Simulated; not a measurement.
# MoSi₂: density of states, PBE, PBEsol and r²SCAN

MoSi₂ in the tetragonal space group I4/mmm; a = 3.200 Å and c = 7.861 Å. The same cell was run with PBE, PBEsol and r²SCAN. Each set counts from its own Fermi level. Curves are smoothed (Gaussian, σ = 0.1 eV).

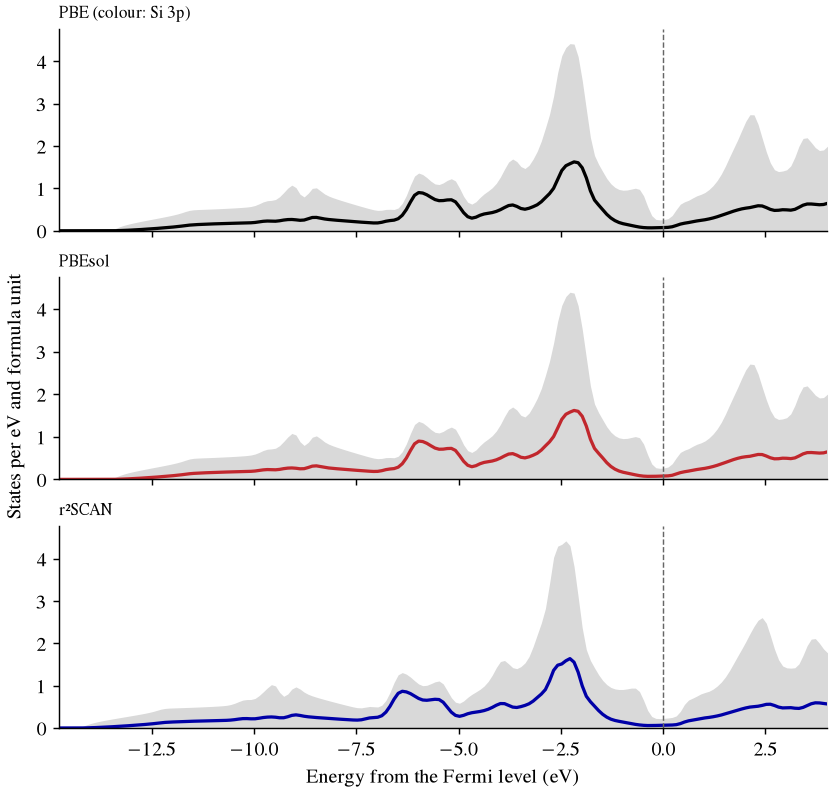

Means are taken over the group of filled bands that holds most of a shell.

| level | states at the Fermi level (per eV and formula unit) | mean energy of filled Si 3p (eV) | mean energy of filled Mo 4d (eV) |
| --- | --- | --- | --- |
| PBE | 0.26 | −4.79 | −3.28 |
| PBEsol | 0.26 | −4.79 | −3.28 |
| r²SCAN | 0.22 | −5.13 | −3.48 |

Counted from the Fermi level, the filled Si 3p states lie at −4.79 eV on average with PBEsol and at −5.13 eV with r²SCAN.

Unless a measurement is named, the values are calculated.

Wall times of the underlying runs (SCF, bands and DOS, Si2Mo, 3 atoms, k-mesh 16×16×16, dense mesh 28×28×28), all on 2 threads of Arm Neoverse V2, shared host:

| level | cutoff | wall time |
| --- | --- | --- |
| PBE | 420 eV | 30 s |
| PBEsol | 420 eV | 25 s |
| r2SCAN | 500 eV | 54 s |
